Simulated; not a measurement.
**AlGaHF (singlet): one geometry, many settings**

Aim: run AlGaHF (singlet) at one geometry under a spread of methods and options, and see what each costs and gives.

The runs use an electronic-structure code, Gaussian basis; the settings change from run to run.

22 further runs of the same task are left out: 2 for a known fault of the program, 7 that didn't finish, 13 set aside as unsound or not needed.

### Step 1. What is computed

The geometry is a PBE0/def2-TZVP stationary point (not a proven minimum). No spin-orbit coupling is included. The filled d shell of Ga may be among the frozen orbitals whatever the setting's name suggests; the logs give the count.

4 atoms, charge 0, spin multiplicity 1.

Atoms are counted from 1 here; the program's logs count them from 0.

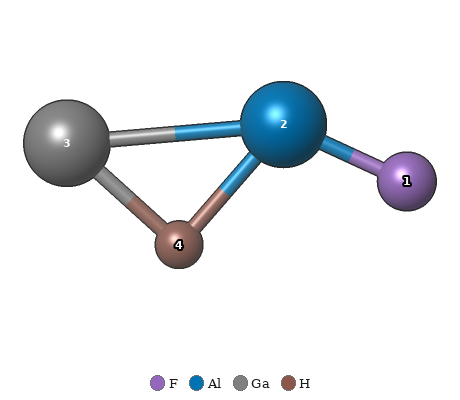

The geometry (fluorine purple, aluminium blue, gallium grey, hydrogen brown); atoms are numbered from 1 in the order of the file.

### Step 2. MP2 on RHF/def2-SVP

Input file in.yaml:

```yaml
crystal:
  periodic: [false, false, false]
  atoms:
    - {symbol: F, position_ang: [0.000000, 0.278033, 2.873384]}
    - {symbol: Al, position_ang: [0.000000, -0.336799, 1.330867]}
    - {symbol: Ga, position_ang: [0.000000, 0.037169, -1.299911]}
    - {symbol: H, position_ang: [0.000000, 1.204076, 0.134100]}
basis:
  gaussian: {orbitals: def2-SVP}
magnetization: {spin_polarized: false}
correlation: {method: mp2, electrons: outside_noble_gas}
scf: {lower_state_search: off}
```

Run with:

```bash
$ dft run in.yaml --threads 1 --pin off --events-out ev --progress --plain --max-ram 2393MiB
```

Standard output:

```text
Functional definition: HF
  name "HF"
  cite "Fock, Z. Phys. 61, 126 (1930) doi:10.1007/BF01340294"
  parent pbe
  exchange = exact_x
  correlation = 0
these checks for a lower state are left out or cut short: stability, starts, cluster_reference, orbital_swaps, neighbouring_geometries, increment
656 factors; integrals over basis functions are off by at most 1.3e-3 eV
mean field evaluation 1: about -61626.3529 eV, gradient 3.0e1 eV
mean field evaluation 2: about -61626.3684 eV, gradient 3.0e1 eV
mean field evaluation 4: about -61628.5388 eV, gradient 1.8e0 eV
mean field evaluation 8: about -61628.5779 eV, gradient 2.1e-1 eV
mean field -61628.57869382 eV, -2264.8084936470 hartree, gradient 3.4e-6 eV, S^2 0.000000; 0 other end points of the search recorded, 0 dependent functions left out
20 core orbitals not correlated, not the lowest: weight in the atoms' cores, before any rotation towards them, 0.999 or more for the frozen orbitals, at most 0.000 for the correlated occupied ones
reference -61628.57869382 eV, -2264.8084936470 hartree; 7, 7 occupied and 42, 42 virtual orbitals, 656 factors
second order -8.05151322 eV of doubles, -0.00000000 eV of singles
Total energy: -61636.63020704 eV, -2265.1043813003 hartree
Checks for a lower state left out: stability, starts, cluster_reference, orbital_swaps, neighbouring_geometries, increment
```

It took 0.51 s on 1 thread of Arm Neoverse V1, shared host.

### Step 3. HF/6-31G*

Edit in.yaml of step 2 so:

```diff
@@ -8,5 +8,5 @@
 basis:
-  gaussian: {orbitals: def2-SVP}
+  gaussian: {orbitals: "6-31G*", point_charges: [{charge: 0.50, position_ang: [3.474, 0.829, -0.574]}]}
 magnetization: {spin_polarized: false}
-correlation: {method: mp2, electrons: outside_noble_gas}
-scf: {lower_state_search: off}
+hamiltonian: {xc: hf}
+output: {orbitals: {seedname: orbitals}}
```

Same command.

Standard output:

```text
Functional definition: HF
  name "HF"
  cite "Fock, Z. Phys. 61, 126 (1930) doi:10.1007/BF01340294"
  parent pbe
  exchange = exact_x
  correlation = 0
633 factors; integrals over basis functions are off by at most 7.9e-4 eV
mean field evaluation 1: about -61629.3505 eV, gradient 3.0e1 eV
mean field evaluation 2: about -61629.3724 eV, gradient 3.0e1 eV
mean field evaluation 4: about -61631.5121 eV, gradient 1.9e0 eV
mean field evaluation 8: about -61631.5488 eV, gradient 2.6e-1 eV
mean field -61631.54983592 eV, -2264.9176811052 hartree, gradient 9.9e-6 eV, S^2 0.000000; 0 other end points of the search recorded, 0 dependent functions left out
reference -61631.54983592 eV, -2264.9176811052 hartree; 27, 27 occupied and 44, 44 virtual orbitals, 633 factors
Total energy: -61631.54983592 eV, -2264.9176811052 hartree
```

Run time: 0.87 s. Hardware: 1 thread of Arm Neoverse V1, shared host.

### Step 4. CCSD(T) on RHF/6-31G*

Edit in.yaml of step 3 so:

```diff
@@ -8,5 +8,5 @@
 basis:
-  gaussian: {orbitals: "6-31G*", point_charges: [{charge: 0.50, position_ang: [3.474, 0.829, -0.574]}]}
+  gaussian: {orbitals: "6-31G*"}
 magnetization: {spin_polarized: false}
-hamiltonian: {xc: hf}
-output: {orbitals: {seedname: orbitals}}
+correlation: {method: ccsd_t, electrons: outside_noble_gas}
+output: {forces: true}
```

Launched as before.

Standard output:

```text
Functional definition: HF
  name "HF"
  cite "Fock, Z. Phys. 61, 126 (1930) doi:10.1007/BF01340294"
  parent pbe
  exchange = exact_x
  correlation = 0
633 factors; integrals over basis functions are off by at most 7.9e-4 eV
mean field evaluation 1: about -61629.5005 eV, gradient 3.0e1 eV
mean field evaluation 2: about -61629.5219 eV, gradient 3.0e1 eV
mean field evaluation 4: about -61631.6845 eV, gradient 1.9e0 eV
mean field evaluation 8: about -61631.7204 eV, gradient 2.6e-1 eV
mean field evaluation 16: about -61629.5005 eV, gradient 3.0e1 eV
mean field -61631.72146534 eV, -2264.9239883699 hartree, gradient 2.0e-6 eV, S^2 0.000000; 0 other end points of the search recorded, 0 dependent functions left out
20 core orbitals not correlated, not the lowest: weight in the atoms' cores, before any rotation towards them, 1.000 or more for the frozen orbitals, at most 0.000 for the correlated occupied ones
reference -61631.72146534 eV, -2264.9239883699 hartree; 7, 7 occupied and 44, 44 virtual orbitals, 633 factors
second order -7.45333650 eV of doubles, -0.00000000 eV of singles
cycle   1  -7.77118598 eV  change   -3.2e-1 eV  update   1.0e-1
cycle   2  -8.08015488 eV  change   -3.1e-1 eV  update   3.9e-2
cycle   3  -8.17646129 eV  change   -9.6e-2 eV  update   2.3e-2
cycle   4  -8.17347318 eV  change    3.0e-3 eV  update   5.4e-3
cycle   5  -8.17267474 eV  change    8.0e-4 eV  update   2.4e-3
cycle   6  -8.17320033 eV  change   -5.3e-4 eV  update   9.0e-4
cycle   7  -8.17302431 eV  change    1.8e-4 eV  update   4.1e-4
cycle   8  -8.17287804 eV  change    1.5e-4 eV  update   1.6e-4
cycle   9  -8.17293536 eV  change   -5.7e-5 eV  update   7.2e-5
cycle  10  -8.17297518 eV  change   -4.0e-5 eV  update   2.8e-5
cycle  11  -8.17296643 eV  change    8.7e-6 eV  update   1.2e-5
cycle  12  -8.17296693 eV  change   -5.0e-7 eV  update   5.3e-6
cycle  13  -8.17296442 eV  change    2.5e-6 eV  update   2.1e-6
perturbative correction -0.20308153 eV, -0.0074631087 hartree
the calculation of the forces begins
Total energy: -61640.09751129 eV, -2265.2318023813 hartree
Atom 0 at     0.000000     0.278033     2.873384 Å, force    -0.000000     0.154421     0.245892 eV/Å
Atom 1 at     0.000000    -0.336799     1.330867 Å, force     0.000000    -0.256658    -0.039235 eV/Å
Atom 2 at     0.000000     0.037169    -1.299911 Å, force    -0.000000    -0.030548    -0.280144 eV/Å
Atom 3 at     0.000000     1.204076     0.134100 Å, force    -0.000000     0.132784     0.073488 eV/Å
Dipole moment:    -0.000000    -0.027651    -0.328415 e Å
```

Wall time 4.3 s (1 thread of Arm Neoverse V1, shared host).

From the report: correlation -8.3760 eV; T1 0.019; largest double amplitude 0.10.

### Step 5. MP2 on RHF/cc-pVDZ

Edit in.yaml of step 4 so:

```diff
@@ -8,5 +8,6 @@
 basis:
-  gaussian: {orbitals: "6-31G*"}
+  gaussian: {orbitals: cc-pVDZ}
 magnetization: {spin_polarized: false}
-correlation: {method: ccsd_t, electrons: outside_noble_gas}
+correlation: {method: mp2, electrons: all}
+accuracy: high
 output: {forces: true}
```

Launched as before.

Standard output:

```text
Functional definition: HF
  name "HF"
  cite "Fock, Z. Phys. 61, 126 (1930) doi:10.1007/BF01340294"
  parent pbe
  exchange = exact_x
  correlation = 0
1326 factors; integrals over basis functions are off by at most 4.4e-9 eV
mean field evaluation 1: about -61636.6127 eV, gradient 3.0e1 eV
mean field evaluation 2: about -61636.6480 eV, gradient 3.0e1 eV
mean field evaluation 4: about -61638.8582 eV, gradient 1.8e0 eV
mean field evaluation 8: about -61638.8988 eV, gradient 2.2e-1 eV
mean field evaluation 16: about -61638.8997 eV, gradient 4.0e-8 eV
mean field -61638.89971568 eV, -2265.1877842045 hartree, gradient 4.0e-8 eV, S^2 0.000000; 0 other end points of the search recorded, 0 dependent functions left out; unrestricted orbitals would lower it
reference -61638.89971568 eV, -2265.1877842045 hartree; 27, 27 occupied and 37, 37 virtual orbitals, 1326 factors
second order -9.02992326 eV of doubles, -0.00000000 eV of singles
the calculation of the forces begins
Total energy: -61647.92963894 eV, -2265.5196277636 hartree
Atom 0 at     0.000000     0.278033     2.873384 Å, force     0.000000     0.506047     1.338621 eV/Å
Atom 1 at     0.000000    -0.336799     1.330867 Å, force    -0.000000    -0.529506    -1.199601 eV/Å
Atom 2 at     0.000000     0.037169    -1.299911 Å, force    -0.000000     0.072482    -0.034069 eV/Å
Atom 3 at     0.000000     1.204076     0.134100 Å, force    -0.000000    -0.049022    -0.104951 eV/Å
Dipole moment:    -0.000000    -0.069633    -0.368635 e Å
```

It took 6 s on 1 thread of Arm Neoverse V1, shared host.

### Step 6. BCCD(T) on UHF/cc-pVDZ

Edit in.yaml of step 5 so:

```diff
@@ -9,5 +9,5 @@
   gaussian: {orbitals: cc-pVDZ}
-magnetization: {spin_polarized: false}
-correlation: {method: mp2, electrons: all}
-accuracy: high
+magnetization: {spin_polarized: true, initial_magnetization: 0}
+correlation: {method: bccd_t, electrons: outside_noble_gas}
+scf: {omitted_lower_state_checks: [cluster_reference]}
 output: {forces: true}
```

Same command.

Standard output:

```text
Functional definition: HF
  name "HF"
  cite "Fock, Z. Phys. 61, 126 (1930) doi:10.1007/BF01340294"
  parent pbe
  exchange = exact_x
  correlation = 0
these checks for a lower state are left out or cut short: cluster_reference
675 factors; integrals over basis functions are off by at most 1.1e-3 eV
mean field evaluation 1: about -61636.6201 eV, gradient 2.1e1 eV
mean field evaluation 2: about -61636.6510 eV, gradient 2.2e1 eV
mean field evaluation 4: about -61638.8571 eV, gradient 1.3e0 eV
mean field evaluation 8: about -61638.8994 eV, gradient 4.9e-2 eV
mean field evaluation 16: about -61638.8924 eV, gradient 2.9e-1 eV
mean field evaluation 32: about -61638.7828 eV, gradient 1.7e0 eV
mean field evaluation 64: about -61638.7022 eV, gradient 1.4e0 eV
mean field -61638.90007476 eV, -2265.1877974005 hartree, gradient 6.1e-7 eV, S^2 0.040457; 8 other end points of the search recorded, 0 dependent functions left out
20 core orbitals not correlated, not the lowest: weight in the atoms' cores, before any rotation towards them, 0.999 or more for the frozen orbitals, at most 0.000 for the correlated occupied ones
reference -61638.90007476 eV, -2265.1877974005 hartree; 7, 7 occupied and 37, 37 virtual orbitals, 675 factors
second order -8.08580951 eV of doubles, -0.00000000 eV of singles
cycle   1  -8.46196733 eV  change   -3.8e-1 eV  update   1.0e-1
cycle   2  -8.75965866 eV  change   -3.0e-1 eV  update   4.3e-2
cycle   3  -8.86430352 eV  change   -1.0e-1 eV  update   2.9e-2
cycle   4  -8.85846556 eV  change    5.8e-3 eV  update   1.4e-2
cycle   5  -8.86292573 eV  change   -4.5e-3 eV  update   1.0e-2
cycle   6  -8.86686575 eV  change   -3.9e-3 eV  update   6.7e-3
cycle   7  -8.86478601 eV  change    2.1e-3 eV  update   3.5e-3
cycle   8  -8.86424160 eV  change    5.4e-4 eV  update   1.6e-3
cycle   9  -8.86527328 eV  change   -1.0e-3 eV  update   6.5e-4
cycle  10  -8.86519303 eV  change    8.0e-5 eV  update   3.6e-4
cycle  11  -8.86513294 eV  change    6.0e-5 eV  update   2.2e-4
cycle  12  -8.86519757 eV  change   -6.5e-5 eV  update   1.2e-4
cycle  13  -8.86515240 eV  change    4.5e-5 eV  update   7.4e-5
cycle  14  -8.86522499 eV  change   -7.3e-5 eV  update   4.3e-5
cycle  15  -8.86523282 eV  change   -7.8e-6 eV  update   2.0e-5
cycle  16  -8.86523165 eV  change    1.2e-6 eV  update   8.7e-6
cycle  17  -8.86522826 eV  change    3.4e-6 eV  update   4.7e-6
cycle  18  -8.86522475 eV  change    3.5e-6 eV  update   3.1e-6
cycle  19  -8.86522408 eV  change    6.7e-7 eV  update   2.3e-6
cycle  20  -8.86522439 eV  change   -3.0e-7 eV  update   1.7e-6
cycle  21  -8.86522448 eV  change   -9.5e-8 eV  update   9.8e-7
cycle  22  -8.86522446 eV  change    1.7e-8 eV  update   5.3e-7
cycle  23  -8.86522427 eV  change    1.9e-7 eV  update   3.3e-7
cycle  24  -8.86522414 eV  change    1.3e-7 eV  update   2.0e-7
cycle  25  -8.86522423 eV  change   -9.2e-8 eV  update   1.3e-7
cycle  26  -8.86522422 eV  change    1.7e-8 eV  update   8.9e-8
cycle  27  -8.86522423 eV  change   -1.5e-8 eV  update   6.2e-8
cycle  28  -8.86522423 eV  change   -2.2e-9 eV  update   4.2e-8
perturbative correction -0.23747085 eV, -0.0087268927 hartree
the calculation of the forces begins
Total energy: -61648.00276984 eV, -2265.5223152747 hartree
Atom 0 at     0.000000     0.278033     2.873384 Å, force     0.000000     0.547537     1.322225 eV/Å
Atom 1 at     0.000000    -0.336799     1.330867 Å, force    -0.000000    -0.620360    -1.009378 eV/Å
Atom 2 at     0.000000     0.037169    -1.299911 Å, force     0.000000     0.037054    -0.320000 eV/Å
Atom 3 at     0.000000     1.204076     0.134100 Å, force    -0.000000     0.035769     0.007153 eV/Å
Dipole moment:     0.000000    -0.058665    -0.403261 e Å
Checks for a lower state left out: cluster_reference
```

Wall time 19 s (1 thread of Arm Neoverse V1, shared host); peak memory 0.29 GiB.

From the report: ⟨S²⟩ of the determinant 0.040 (pure singlet: 0.00); correlation -9.1027 eV; largest double amplitude 0.10.

(Continued in part 2 of 2.)
